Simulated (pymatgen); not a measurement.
# Simulated X-ray powder pattern of NiBi

NiBi, hexagonal, space group P6₃/mmc (No. 194), a = 4.118 Å and c = 5.244 Å (computed by DFT). The X-ray powder pattern was calculated from the crystal structure from 0° to 90° for Cu Kα₁ radiation (1.5406 Å) (kinematic theory, neutral, spherical atoms, the atoms at rest). Lines under 0.5 % of the strongest are left out.

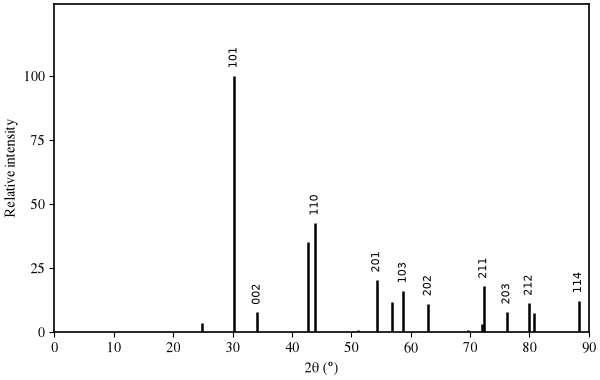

(101) dominates at 2θ = 30.28° (d = 2.949 Å). The next strongest, (110) at 43.94°, reaches 42 % of it. The first line, (100) at 24.95°, comes from the widest-spaced planes that reflect noticeably, 3.566 Å apart. Beyond 54° no line exceeds 21 %; atomic scattering factors for X-rays fall with angle. (101) gathers 12 equivalent planes, which helps it to its height in a powder.

The nine strongest lines:

| 2θ (°) | d (Å) | hkl | planes | relative intensity |
| --- | --- | --- | --- | --- |
| 30.28 | 2.949 | 101 | 12 | 100 |
| 42.77 | 2.112 | 102 | 12 | 35 |
| 43.94 | 2.059 | 110 | 6 | 42 |
| 54.29 | 1.688 | 201 | 12 | 20 |
| 56.81 | 1.619 | 112 | 12 | 12 |
| 58.78 | 1.569 | 103 | 12 | 16 |
| 72.32 | 1.306 | 211 | 24 | 18 |
| 79.97 | 1.199 | 212 | 24 | 11 |
| 88.30 | 1.106 | 114 | 12 | 12 |

Cost of the run (pymatgen, X-ray powder pattern, NiBi): 1.5 s of wall time on 1 thread of Arm Neoverse V1, shared host.
